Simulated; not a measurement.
Run report: NH₄ (charge +1), single-point calculation

NH₄, charge +1, computed with RKS B3LYP-D4/def2-TZVPPD.

The input adds 5 ghost centres (basis functions without nuclei or electrons, not drawn) at the places of a partner molecule, so the energy is that in the basis of the pair. The geometry: rigid move from PBE0-D4/def2-TZVP.

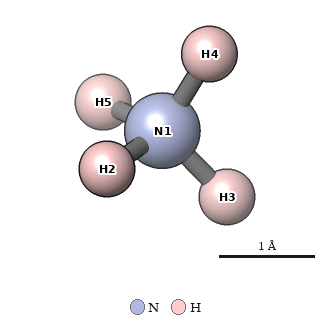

**Figure 1.** The input geometry (ball-and-stick view, seen at a tilt; atoms are numbered from 1 in the order of the input). Bond lengths as drawn: H–N 1.02 to 1.07 Å.

### Results in brief

| quantity | value |
| --- | --- |
| outcome | converged |
| total energy | −1549.0348 eV |
| mean-field energy | −1549.0178 eV |
| dispersion energy | −0.0170 eV |
| SCF solution under orbital rotations | stable |
| hardware | 4 threads of AMD EPYC, 31 GiB of memory available, shared host |
| wall time | 1.5 s (CPU time 5.1 s) |
| peak memory | 0.48 GiB |

### Input
```yaml
crystal:
  periodic: [false, false, false]
  atoms:
    - {symbol: N, position_ang: [0.147107, -0.031883, -1.953356]}
    - {symbol: H, position_ang: [1.111097, 0.158395, -2.227192]}
    - {symbol: H, position_ang: [-0.124225, -0.945889, -2.314043]}
    - {symbol: H, position_ang: [-0.457798, 0.680039, -2.361869]}
    - {symbol: H, position_ang: [0.074278, -0.009652, -0.882600]}
basis:
  gaussian:
    orbitals: "def2-TZVPPD.json"
    ghost_atoms:
      - {symbol: O, position_ang: [-0.082990, 0.176224, 3.651991]}
      - {symbol: C, position_ang: [-0.461843, -0.128445, 2.447419]}
      - {symbol: O, position_ang: [0.145180, 0.177313, 1.437788]}
      - {symbol: H, position_ang: [0.748204, 0.679841, 3.632861]}
      - {symbol: H, position_ang: [-1.398255, -0.696631, 2.453992]}
total_charge: 1
hamiltonian: {xc: {name: B3LYP}, dispersion: d4}
```

Command:
```bash
dft run in.yaml --threads 4 --pin off --events-out ev --progress --plain --max-ram 9574MiB
```

### What the program printed
```
Functional definition: B3LYP
  name "B3LYP"
  cite "Stephens, Devlin, Chabalowski & Frisch, J. Phys. Chem. 98, 11623 (1994) doi:10.1021/j100096a001"
  cite "Becke, Phys. Rev. A 38, 3098 (1988) doi:10.1103/PhysRevA.38.3098"
  cite "Lee, Yang & Parr, Phys. Rev. B 37, 785 (1988) doi:10.1103/PhysRevB.37.785"
  cite "Vosko, Wilk & Nusair, Can. J. Phys. 58, 1200 (1980) doi:10.1139/p80-159"
  parameter a0 = 0.2
  parameter ax = 0.72
  parameter ac = 0.81
  exchange = (1 - a0 - ax)*slater_x + ax*b88_x + a0*exact_x
  correlation = (1 - ac)*vwn_rpa_c + ac*lyp_c
1039 factors; their error is unknown
mean field evaluation 1: about -1534.5687 eV, gradient 9.3e1 eV
mean field evaluation 2: about -1526.6261 eV, gradient 1.0e2 eV
mean field evaluation 4: about -1549.0200 eV, gradient 2.0e-1 eV
mean field evaluation 8: about -1549.0176 eV, gradient 3.0e-1 eV
mean field -1549.01765788 eV, -56.9253489653 hartree, gradient 7.7e-5 eV, S^2 0.000000; 0 other end points of the search recorded, 0 dependent functions left out
reference -1549.01779702 eV, -56.9253540783 hartree; 5, 5 occupied and 251, 251 virtual orbitals, 1039 factors
Total energy: -1549.03475752 eV, -56.9259773655 hartree
```
